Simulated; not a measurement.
# BSiH3 (triplet): PBE, revPBE, r2SCAN, PBE0, B3LYP over vertical spin and charge gaps and displaced geometries, cc-pVDZ, part 2 of 3

Gaussian basis; cc-pVDZ, all electrons in the functionals. The steps go on from the part before.

**16. r2SCAN, displaced geometry v1**

The input, in.yaml:

```yaml
crystal:
  periodic: [false, false, false]
  atoms:
    - {symbol: Si, position_ang: [0.002777, 0.032445, 0.517568]}
    - {symbol: B, position_ang: [0.001943, -0.141989, -1.366183]}
    - {symbol: H, position_ang: [0.049907, 1.310011, 1.299426]}
    - {symbol: H, position_ang: [-0.052869, -1.179228, 1.374802]}
    - {symbol: H, position_ang: [-0.095254, 0.488107, -2.442407]}
basis:
  gaussian: {orbitals: cc-pVDZ}
magnetization: {spin_polarized: true, initial_magnetization: 2}
hamiltonian: {xc: {name: r2SCAN}}
```

On the command line:

```console
dft run in.yaml --threads 1 --pin off --events-out ev --progress --plain --max-ram 2393MiB
```

What it wrote, cut to the lines that bear on the results:

```text
Functional definition: r2SCAN
  name "r2SCAN"
  cite "Furness, Kaplan, Ning, Perdew & Sun, J. Phys. Chem. Lett. 11, 8208 (2020) doi:10.1021/acs.jpclett.0c02405"
  cite "Furness, Kaplan, Ning, Perdew & Sun, J. Phys. Chem. Lett. 11, 9248 (2020) doi:10.1021/acs.jpclett.0c03077"
  parent r2scan
[...]
566 factors; their error is unknown
[...]
mean field -8597.55113841 eV, -315.9541767071 hartree, gradient 6.8e-5 eV, S^2 2.010213; 0 other end points of the search recorded, 0 dependent functions left out
reference -8597.55114883 eV, -315.9541770900 hartree; 12, 10 occupied and 35, 37 virtual orbitals, 566 factors
Total energy: -8597.55114883 eV, -315.9541770900 hartree
```

Run time: 2.5 s. Hardware: 1 thread of Arm Neoverse V1, shared host.

From the report: ⟨S²⟩ of the determinant 2.010 (pure triplet: 2.00).

From charge 0, triplet: +0.040 eV.

**17. r2SCAN, displaced geometry v2**

The input, in.yaml:

```yaml
crystal:
  periodic: [false, false, false]
  atoms:
    - {symbol: Si, position_ang: [0.047367, 0.031457, 0.509370]}
    - {symbol: B, position_ang: [-0.117507, -0.118460, -1.351634]}
    - {symbol: H, position_ang: [-0.040886, 1.241806, 1.348408]}
    - {symbol: H, position_ang: [0.042222, -1.239888, 1.412195]}
    - {symbol: H, position_ang: [-0.060836, 0.392133, -2.456407]}
basis:
  gaussian: {orbitals: cc-pVDZ}
magnetization: {spin_polarized: true, initial_magnetization: 2}
hamiltonian: {xc: {name: r2SCAN}}
output: {forces: true}
```

The command is unchanged.

What it wrote:

```text
Functional definition: r2SCAN
  name "r2SCAN"
  cite "Furness, Kaplan, Ning, Perdew & Sun, J. Phys. Chem. Lett. 11, 8208 (2020) doi:10.1021/acs.jpclett.0c02405"
  cite "Furness, Kaplan, Ning, Perdew & Sun, J. Phys. Chem. Lett. 11, 9248 (2020) doi:10.1021/acs.jpclett.0c03077"
  parent r2scan
  parameter k0 = 0.174
  parameter k1 = 0.065
  parameter a1 = 4.9479
  exchange = r2scan_x(k0 = k0, k1 = k1, a1 = a1)
  correlation = r2scan_c
566 factors; their error is unknown
mean field evaluation 1: about -8596.0534 eV, gradient 1.3e1 eV
mean field evaluation 2: about -8595.3146 eV, gradient 1.5e1 eV
mean field evaluation 4: about -8597.5330 eV, gradient 5.7e-1 eV
mean field evaluation 8: about -8597.5183 eV, gradient 6.4e-2 eV
mean field evaluation 16: about -8597.5183 eV, gradient 2.6e-5 eV
mean field -8597.51833720 eV, -315.9529712849 hartree, gradient 2.6e-5 eV, S^2 2.010707; 0 other end points of the search recorded, 0 dependent functions left out
the calculation of the forces begins
reference -8597.51834765 eV, -315.9529716687 hartree; 12, 10 occupied and 35, 37 virtual orbitals, 566 factors
Total energy: -8597.51834765 eV, -315.9529716687 hartree
Atom 0 at     0.047367     0.031457     0.509370 Å, force    -0.177476    -1.106960     0.584335 eV/Å
Atom 1 at    -0.117507    -0.118460    -1.351634 Å, force     0.255087     0.029757    -0.905706 eV/Å
Atom 2 at    -0.040886     1.241806     1.348408 Å, force     0.068264     0.393644     0.324363 eV/Å
Atom 3 at     0.042222    -1.239888     1.412195 Å, force     0.013406     0.810203    -0.523694 eV/Å
Atom 4 at    -0.060836     0.392133    -2.456407 Å, force    -0.159282    -0.126644     0.520702 eV/Å
Dipole moment:     0.018469     0.086436     0.222225 e Å
```

Wall time 3 s (1 thread of Arm Neoverse V1, shared host).

From the report: ⟨S²⟩ of the determinant 2.011 (pure triplet: 2.00).

From charge 0, triplet: +0.073 eV.

**18. PBE0, charge 0, triplet**

The input, in.yaml:

```yaml
crystal:
  periodic: [false, false, false]
  atoms:
    - {symbol: Si, position_ang: [0.000000, 0.028764, 0.511008]}
    - {symbol: B, position_ang: [0.000000, -0.129527, -1.361590]}
    - {symbol: H, position_ang: [0.000000, 1.263163, 1.346633]}
    - {symbol: H, position_ang: [0.000000, -1.163262, 1.392206]}
    - {symbol: H, position_ang: [0.000000, 0.487893, -2.373513]}
basis:
  gaussian: {orbitals: cc-pVDZ}
magnetization: {spin_polarized: true, initial_magnetization: 2}
hamiltonian: {xc: {name: PBE0}}
output: {forces: true, orbitals: {seedname: orbitals}}
```

Same command.

What it wrote:

```text
Functional definition: PBE0
  name "PBE0"
  cite "Adamo & Barone, J. Chem. Phys. 110, 6158 (1999) doi:10.1063/1.478522"
  cite "Perdew, Burke & Ernzerhof, Phys. Rev. Lett. 77, 3865 (1996) doi:10.1103/PhysRevLett.77.3865"
  parent pbe
  parameter a = 0.25
  parameter kappa = 0.804
  parameter beta = 0.06672455060314922
  exchange = (1 - a)*pbe_x(kappa = kappa, mu = beta*pi^2/3) + a*exact_x
  correlation = pbe_c(beta = beta)
446 factors; integrals over basis functions are off by at most 1.2e-3 eV
mean field evaluation 1: about -8593.3584 eV, gradient 1.0e1 eV
mean field evaluation 2: about -8593.4787 eV, gradient 9.8e0 eV
mean field evaluation 4: about -8594.3268 eV, gradient 3.1e-1 eV
mean field evaluation 8: about -8594.4023 eV, gradient 3.0e-2 eV
mean field evaluation 16: about -8594.4023 eV, gradient 7.6e-6 eV
mean field -8594.40230171 eV, -315.8384590926 hartree, gradient 8.1e-6 eV, S^2 2.005837; 0 other end points of the search recorded, 0 dependent functions left out
the calculation of the forces begins
reference -8594.40232601 eV, -315.8384599856 hartree; 12, 10 occupied and 35, 37 virtual orbitals, 446 factors
Total energy: -8594.40232601 eV, -315.8384599856 hartree
Atom 0 at     0.000000     0.028764     0.511008 Å, force    -0.000000     0.042281     0.034946 eV/Å
Atom 1 at     0.000000    -0.129527    -1.361590 Å, force    -0.000000    -0.233397    -0.040895 eV/Å
Atom 2 at     0.000000     1.263163     1.346633 Å, force    -0.000000     0.198029     0.130171 eV/Å
Atom 3 at     0.000000    -1.163262     1.392206 Å, force     0.000000    -0.197768     0.140739 eV/Å
Atom 4 at     0.000000     0.487893    -2.373513 Å, force     0.000000     0.190855    -0.264961 eV/Å
Dipole moment:     0.000000     0.081296     0.237896 e Å
```

Wall time 1.6 s (1 thread of Arm Neoverse V1, shared host).

From the report: ⟨S²⟩ of the determinant 2.006 (pure triplet: 2.00).

**19. PBE0, charge 0, singlet**

Changes to in.yaml since step 18:

```diff
@@ -10,3 +10,3 @@
   gaussian: {orbitals: cc-pVDZ}
-magnetization: {spin_polarized: true, initial_magnetization: 2}
+magnetization: {spin_polarized: true, initial_magnetization: 0}
 hamiltonian: {xc: {name: PBE0}}
```

The command is unchanged.

What it wrote:

```text
Functional definition: PBE0
  name "PBE0"
  cite "Adamo & Barone, J. Chem. Phys. 110, 6158 (1999) doi:10.1063/1.478522"
  cite "Perdew, Burke & Ernzerhof, Phys. Rev. Lett. 77, 3865 (1996) doi:10.1103/PhysRevLett.77.3865"
  parent pbe
  parameter a = 0.25
  parameter kappa = 0.804
  parameter beta = 0.06672455060314922
  exchange = (1 - a)*pbe_x(kappa = kappa, mu = beta*pi^2/3) + a*exact_x
  correlation = pbe_c(beta = beta)
446 factors; integrals over basis functions are off by at most 1.2e-3 eV
mean field evaluation 1: about -8593.7643 eV, gradient 7.5e0 eV
mean field evaluation 2: about -8593.9134 eV, gradient 6.0e0 eV
mean field evaluation 4: about -8594.2409 eV, gradient 4.4e-1 eV
mean field evaluation 8: about -8594.3114 eV, gradient 9.3e-3 eV
mean field evaluation 16: about -8594.3535 eV, gradient 6.0e-1 eV
mean field evaluation 32: about -8594.3978 eV, gradient 4.6e-6 eV
mean field -8594.39776980 eV, -315.8382925483 hartree, gradient 4.6e-6 eV, S^2 0.492594; 7 other end points of the search recorded, 0 dependent functions left out
the calculation of the forces begins
reference -8594.39779259 eV, -315.8382933856 hartree; 11, 11 occupied and 36, 36 virtual orbitals, 446 factors
Total energy: -8594.39779259 eV, -315.8382933856 hartree
Atom 0 at     0.000000     0.028764     0.511008 Å, force     0.000002    -0.807072    -0.549428 eV/Å
Atom 1 at     0.000000    -0.129527    -1.361590 Å, force    -0.000003     1.246316     1.366556 eV/Å
Atom 2 at     0.000000     1.263163     1.346633 Å, force    -0.000001     0.237387    -0.255283 eV/Å
Atom 3 at     0.000000    -1.163262     1.392206 Å, force     0.000001    -0.195690     0.079489 eV/Å
Atom 4 at     0.000000     0.487893    -2.373513 Å, force     0.000002    -0.480940    -0.641334 eV/Å
Dipole moment:     0.000000    -0.002619     0.035310 e Å
```

It took 4.6 s on 1 thread of Arm Neoverse V1, shared host.

From the report: ⟨S²⟩ of the determinant 0.493 (pure singlet: 0.00).

From charge 0, triplet: +0.005 eV.

**20. PBE0, charge 0, quintet**

Changes to in.yaml since step 19:

```diff
@@ -10,4 +10,4 @@
   gaussian: {orbitals: cc-pVDZ}
-magnetization: {spin_polarized: true, initial_magnetization: 0}
+magnetization: {spin_polarized: true, initial_magnetization: 4}
 hamiltonian: {xc: {name: PBE0}}
-output: {forces: true, orbitals: {seedname: orbitals}}
+output: {orbitals: {seedname: orbitals}}
```

Same command.

What it wrote, cut to the lines that bear on the results:

```text
Functional definition: PBE0
  name "PBE0"
  cite "Adamo & Barone, J. Chem. Phys. 110, 6158 (1999) doi:10.1063/1.478522"
  cite "Perdew, Burke & Ernzerhof, Phys. Rev. Lett. 77, 3865 (1996) doi:10.1103/PhysRevLett.77.3865"
  parent pbe
[...]
446 factors; integrals over basis functions are off by at most 1.2e-3 eV
[...]
mean field -8588.69045341 eV, -315.6285525392 hartree, gradient 3.4e-5 eV, S^2 6.005070; 0 other end points of the search recorded, 0 dependent functions left out
reference -8588.69047847 eV, -315.6285534603 hartree; 13, 9 occupied and 34, 38 virtual orbitals, 446 factors
Total energy: -8588.69047847 eV, -315.6285534603 hartree
```

Run time: 1.6 s. Hardware: 1 thread of Arm Neoverse V1, shared host.

From the report: ⟨S²⟩ of the determinant 6.005 (pure quintet: 6.00).

From charge 0, triplet: +5.712 eV.

**21. PBE0, charge 1, doublet**

Changes to in.yaml since step 20:

```diff
@@ -10,3 +10,4 @@
   gaussian: {orbitals: cc-pVDZ}
-magnetization: {spin_polarized: true, initial_magnetization: 4}
+total_charge: 1
+magnetization: {spin_polarized: true, initial_magnetization: 1}
 hamiltonian: {xc: {name: PBE0}}
```

Same command.

What it wrote, cut to the lines that bear on the results:

```text
Functional definition: PBE0
  name "PBE0"
  cite "Adamo & Barone, J. Chem. Phys. 110, 6158 (1999) doi:10.1063/1.478522"
  cite "Perdew, Burke & Ernzerhof, Phys. Rev. Lett. 77, 3865 (1996) doi:10.1103/PhysRevLett.77.3865"
  parent pbe
[...]
446 factors; integrals over basis functions are off by at most 1.2e-3 eV
[...]
mean field -8586.42537861 eV, -315.5453125757 hartree, gradient 4.3e-5 eV, S^2 0.754265; 1 other end points of the search recorded, 0 dependent functions left out
reference -8586.42540146 eV, -315.5453134154 hartree; 11, 10 occupied and 36, 37 virtual orbitals, 446 factors
Total energy: -8586.42540146 eV, -315.5453134154 hartree
```

It took 1.5 s on 1 thread of Arm Neoverse V1, shared host.

From the report: ⟨S²⟩ of the determinant 0.754 (pure doublet: 0.75).

From charge 0, triplet: +7.977 eV.

**22. PBE0, charge 1, quartet**

Changes to in.yaml since step 21:

```diff
@@ -11,4 +11,4 @@
 total_charge: 1
-magnetization: {spin_polarized: true, initial_magnetization: 1}
+magnetization: {spin_polarized: true, initial_magnetization: 3}
 hamiltonian: {xc: {name: PBE0}}
-output: {orbitals: {seedname: orbitals}}
+output: {forces: true, orbitals: {seedname: orbitals}}
```

The command is unchanged.

What it wrote:

```text
Functional definition: PBE0
  name "PBE0"
  cite "Adamo & Barone, J. Chem. Phys. 110, 6158 (1999) doi:10.1063/1.478522"
  cite "Perdew, Burke & Ernzerhof, Phys. Rev. Lett. 77, 3865 (1996) doi:10.1103/PhysRevLett.77.3865"
  parent pbe
  parameter a = 0.25
  parameter kappa = 0.804
  parameter beta = 0.06672455060314922
  exchange = (1 - a)*pbe_x(kappa = kappa, mu = beta*pi^2/3) + a*exact_x
  correlation = pbe_c(beta = beta)
446 factors; integrals over basis functions are off by at most 1.2e-3 eV
mean field evaluation 1: about -8578.5106 eV, gradient 1.9e1 eV
mean field evaluation 2: about -8569.0531 eV, gradient 3.4e1 eV
mean field evaluation 4: about -8582.2022 eV, gradient 4.0e0 eV
mean field evaluation 8: about -8582.5198 eV, gradient 8.3e-1 eV
mean field evaluation 16: about -8582.6651 eV, gradient 1.3e-2 eV
mean field evaluation 32: about -8582.5957 eV, gradient 2.4e0 eV
mean field -8582.66513477 eV, -315.4071261635 hartree, gradient 3.6e-5 eV, S^2 3.753431; 2 other end points of the search recorded, 0 dependent functions left out
the calculation of the forces begins
reference -8582.66515839 eV, -315.4071270316 hartree; 12, 9 occupied and 35, 38 virtual orbitals, 446 factors
Total energy: -8582.66515839 eV, -315.4071270316 hartree
Atom 0 at     0.000000     0.028764     0.511008 Å, force    -0.000000     1.765037     1.899459 eV/Å
Atom 1 at     0.000000    -0.129527    -1.361590 Å, force     0.000000    -2.332421    -0.372719 eV/Å
Atom 2 at     0.000000     1.263163     1.346633 Å, force     0.000000     0.395560    -0.337884 eV/Å
Atom 3 at     0.000000    -1.163262     1.392206 Å, force    -0.000000    -1.179064    -0.403659 eV/Å
Atom 4 at     0.000000     0.487893    -2.373513 Å, force    -0.000000     1.350888    -0.785196 eV/Å
Dipole moment:     0.000000     0.036466    -0.047073 e Å
```

It took 2.3 s on 1 thread of Arm Neoverse V1, shared host.

From the report: ⟨S²⟩ of the determinant 3.753 (pure quartet: 3.75).

From charge 0, triplet: +11.737 eV.

**23. PBE0, displaced geometry v1**

The input, in.yaml:

```yaml
crystal:
  periodic: [false, false, false]
  atoms:
    - {symbol: Si, position_ang: [0.002777, 0.032445, 0.517568]}
    - {symbol: B, position_ang: [0.001943, -0.141989, -1.366183]}
    - {symbol: H, position_ang: [0.049907, 1.310011, 1.299426]}
    - {symbol: H, position_ang: [-0.052869, -1.179228, 1.374802]}
    - {symbol: H, position_ang: [-0.095254, 0.488107, -2.442407]}
basis:
  gaussian: {orbitals: cc-pVDZ}
magnetization: {spin_polarized: true, initial_magnetization: 2}
hamiltonian: {xc: {name: PBE0}}
output: {orbitals: {seedname: orbitals}}
```

Same command.

What it wrote, cut to the lines that bear on the results:

```text
Functional definition: PBE0
  name "PBE0"
  cite "Adamo & Barone, J. Chem. Phys. 110, 6158 (1999) doi:10.1063/1.478522"
  cite "Perdew, Burke & Ernzerhof, Phys. Rev. Lett. 77, 3865 (1996) doi:10.1103/PhysRevLett.77.3865"
  parent pbe
[...]
446 factors; integrals over basis functions are off by at most 1.2e-3 eV
[...]
mean field -8594.36157035 eV, -315.8369622429 hartree, gradient 7.8e-5 eV, S^2 2.006237; 0 other end points of the search recorded, 0 dependent functions left out
reference -8594.36159470 eV, -315.8369631378 hartree; 12, 10 occupied and 35, 37 virtual orbitals, 446 factors
Total energy: -8594.36159470 eV, -315.8369631378 hartree
```

It took 1.4 s on 1 thread of Arm Neoverse V1, shared host.

From the report: ⟨S²⟩ of the determinant 2.006 (pure triplet: 2.00).

From charge 0, triplet: +0.041 eV.

The fields below are evaluated on a grid from the run's orbitals.

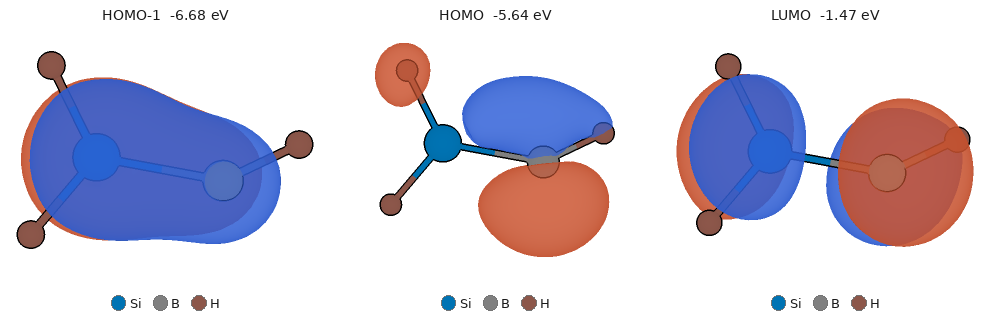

Frontier orbitals at PBE0/cc-pVDZ (alpha spin); each surface holds 70 % of the orbital's density, blue and red mark the sign.

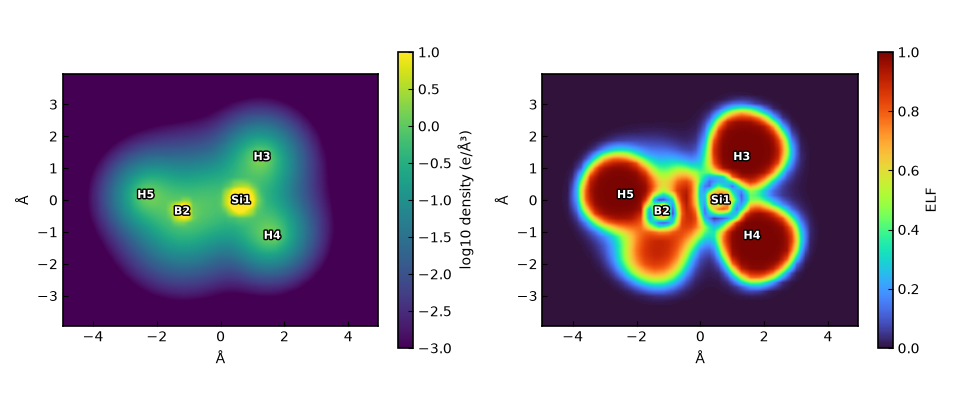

Density (left) and ELF (right) in a plane through or near 5 of the atoms.

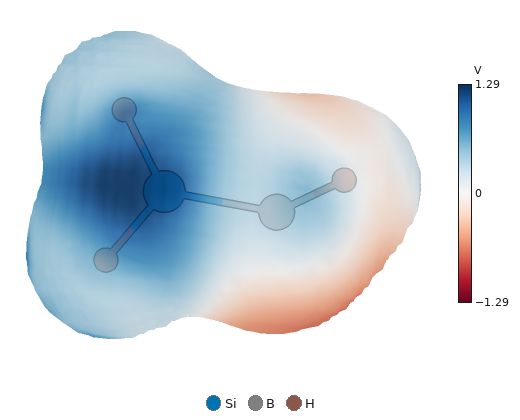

Electrostatic potential on the surface of density 0.002 e/bohr³; red is low, blue high. It runs from -0.68 V near B2 to 1.29 V near Si1.

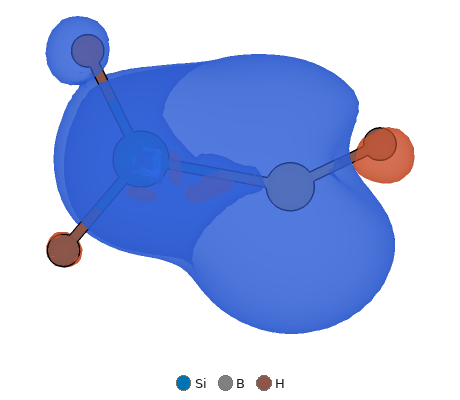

Spin density at ±0.02 e/Å³ (alpha excess blue, beta excess red).

**24. PBE0, displaced geometry v2**

The input, in.yaml:

```yaml
crystal:
  periodic: [false, false, false]
  atoms:
    - {symbol: Si, position_ang: [0.047367, 0.031457, 0.509370]}
    - {symbol: B, position_ang: [-0.117507, -0.118460, -1.351634]}
    - {symbol: H, position_ang: [-0.040886, 1.241806, 1.348408]}
    - {symbol: H, position_ang: [0.042222, -1.239888, 1.412195]}
    - {symbol: H, position_ang: [-0.060836, 0.392133, -2.456407]}
basis:
  gaussian: {orbitals: cc-pVDZ}
magnetization: {spin_polarized: true, initial_magnetization: 2}
hamiltonian: {xc: {name: PBE0}}
output: {forces: true, orbitals: {seedname: orbitals}}
```

The command is unchanged.

What it wrote:

```text
Functional definition: PBE0
  name "PBE0"
  cite "Adamo & Barone, J. Chem. Phys. 110, 6158 (1999) doi:10.1063/1.478522"
  cite "Perdew, Burke & Ernzerhof, Phys. Rev. Lett. 77, 3865 (1996) doi:10.1103/PhysRevLett.77.3865"
  parent pbe
  parameter a = 0.25
  parameter kappa = 0.804
  parameter beta = 0.06672455060314922
  exchange = (1 - a)*pbe_x(kappa = kappa, mu = beta*pi^2/3) + a*exact_x
  correlation = pbe_c(beta = beta)
446 factors; integrals over basis functions are off by at most 1.3e-3 eV
mean field evaluation 1: about -8593.3106 eV, gradient 1.0e1 eV
mean field evaluation 2: about -8593.3970 eV, gradient 9.9e0 eV
mean field evaluation 4: about -8594.2580 eV, gradient 3.1e-1 eV
mean field evaluation 8: about -8594.3315 eV, gradient 3.3e-2 eV
mean field evaluation 16: about -8594.3316 eV, gradient 1.0e-4 eV
mean field -8594.33157135 eV, -315.8358597998 hartree, gradient 3.4e-5 eV, S^2 2.006512; 0 other end points of the search recorded, 0 dependent functions left out
the calculation of the forces begins
reference -8594.33159537 eV, -315.8358606825 hartree; 12, 10 occupied and 35, 37 virtual orbitals, 446 factors
Total energy: -8594.33159537 eV, -315.8358606825 hartree
Atom 0 at     0.047367     0.031457     0.509370 Å, force    -0.189750    -1.143142     0.507951 eV/Å
Atom 1 at    -0.117507    -0.118460    -1.351634 Å, force     0.268026     0.063663    -0.813457 eV/Å
Atom 2 at    -0.040886     1.241806     1.348408 Å, force     0.068542     0.399338     0.319256 eV/Å
Atom 3 at     0.042222    -1.239888     1.412195 Å, force     0.015085     0.820405    -0.532991 eV/Å
Atom 4 at    -0.060836     0.392133    -2.456407 Å, force    -0.161903    -0.140263     0.519241 eV/Å
Dipole moment:     0.019389     0.093774     0.226536 e Å
```

It took 1.8 s on 1 thread of Arm Neoverse V1, shared host.

From the report: ⟨S²⟩ of the determinant 2.007 (pure triplet: 2.00).

From charge 0, triplet: +0.071 eV.

**25. B3LYP, charge 0, triplet**

The input, in.yaml:

```yaml
crystal:
  periodic: [false, false, false]
  atoms:
    - {symbol: Si, position_ang: [0.000000, 0.028764, 0.511008]}
    - {symbol: B, position_ang: [0.000000, -0.129527, -1.361590]}
    - {symbol: H, position_ang: [0.000000, 1.263163, 1.346633]}
    - {symbol: H, position_ang: [0.000000, -1.163262, 1.392206]}
    - {symbol: H, position_ang: [0.000000, 0.487893, -2.373513]}
basis:
  gaussian: {orbitals: cc-pVDZ}
magnetization: {spin_polarized: true, initial_magnetization: 2}
hamiltonian: {xc: {name: B3LYP}}
```

Same command.

What it wrote, cut to the lines that bear on the results:

```text
Functional definition: B3LYP
  name "B3LYP"
  cite "Stephens, Devlin, Chabalowski & Frisch, J. Phys. Chem. 98, 11623 (1994) doi:10.1021/j100096a001"
  cite "Becke, Phys. Rev. A 38, 3098 (1988) doi:10.1103/PhysRevA.38.3098"
  cite "Lee, Yang & Parr, Phys. Rev. B 37, 785 (1988) doi:10.1103/PhysRevB.37.785"
  cite "Vosko, Wilk & Nusair, Can. J. Phys. 58, 1200 (1980) doi:10.1139/p80-159"
[...]
446 factors; integrals over basis functions are off by at most 1.2e-3 eV
[...]
mean field -8599.44683189 eV, -316.0238421576 hartree, gradient 3.4e-5 eV, S^2 2.003975; 0 other end points of the search recorded, 0 dependent functions left out
reference -8599.44704632 eV, -316.0238500378 hartree; 12, 10 occupied and 35, 37 virtual orbitals, 446 factors
Total energy: -8599.44704632 eV, -316.0238500378 hartree
```

It took 1.4 s on 1 thread of Arm Neoverse V1, shared host.

From the report: ⟨S²⟩ of the determinant 2.004 (pure triplet: 2.00).

**26. B3LYP, charge 0, singlet**

Changes to in.yaml since step 25:

```diff
@@ -10,3 +10,3 @@
   gaussian: {orbitals: cc-pVDZ}
-magnetization: {spin_polarized: true, initial_magnetization: 2}
+magnetization: {spin_polarized: true, initial_magnetization: 0}
 hamiltonian: {xc: {name: B3LYP}}
```

Launched as before.

What it wrote, cut to the lines that bear on the results:

```text
Functional definition: B3LYP
  name "B3LYP"
  cite "Stephens, Devlin, Chabalowski & Frisch, J. Phys. Chem. 98, 11623 (1994) doi:10.1021/j100096a001"
  cite "Becke, Phys. Rev. A 38, 3098 (1988) doi:10.1103/PhysRevA.38.3098"
  cite "Lee, Yang & Parr, Phys. Rev. B 37, 785 (1988) doi:10.1103/PhysRevB.37.785"
  cite "Vosko, Wilk & Nusair, Can. J. Phys. 58, 1200 (1980) doi:10.1139/p80-159"
[...]
446 factors; integrals over basis functions are off by at most 1.2e-3 eV
[...]
mean field -8599.56002280 eV, -316.0280018469 hartree, gradient 2.1e-5 eV, S^2 0.411726; 6 other end points of the search recorded, 0 dependent functions left out
reference -8599.56023408 eV, -316.0280096110 hartree; 11, 11 occupied and 36, 36 virtual orbitals, 446 factors
Total energy: -8599.56023408 eV, -316.0280096110 hartree
```

Run time: 3.5 s. Hardware: 1 thread of Arm Neoverse V1, shared host.

From the report: ⟨S²⟩ of the determinant 0.412 (pure singlet: 0.00).

From charge 0, triplet: -0.113 eV.

**27. B3LYP, charge 0, quintet**

Changes to in.yaml since step 26:

```diff
@@ -10,3 +10,3 @@
   gaussian: {orbitals: cc-pVDZ}
-magnetization: {spin_polarized: true, initial_magnetization: 0}
+magnetization: {spin_polarized: true, initial_magnetization: 4}
 hamiltonian: {xc: {name: B3LYP}}
```

The command is unchanged.

What it wrote, cut to the lines that bear on the results:

```text
Functional definition: B3LYP
  name "B3LYP"
  cite "Stephens, Devlin, Chabalowski & Frisch, J. Phys. Chem. 98, 11623 (1994) doi:10.1021/j100096a001"
  cite "Becke, Phys. Rev. A 38, 3098 (1988) doi:10.1103/PhysRevA.38.3098"
  cite "Lee, Yang & Parr, Phys. Rev. B 37, 785 (1988) doi:10.1103/PhysRevB.37.785"
  cite "Vosko, Wilk & Nusair, Can. J. Phys. 58, 1200 (1980) doi:10.1139/p80-159"
[...]
446 factors; integrals over basis functions are off by at most 1.2e-3 eV
[...]
mean field -8593.52507693 eV, -315.8062216768 hartree, gradient 1.7e-5 eV, S^2 6.004041; 2 other end points of the search recorded, 0 dependent functions left out
reference -8593.52529180 eV, -315.8062295731 hartree; 13, 9 occupied and 34, 38 virtual orbitals, 446 factors
Total energy: -8593.52529180 eV, -315.8062295731 hartree
```

It took 1.8 s on 1 thread of Arm Neoverse V1, shared host.

From the report: ⟨S²⟩ of the determinant 6.004 (pure quintet: 6.00).

From charge 0, triplet: +5.922 eV.

[end of part 2 of 3]
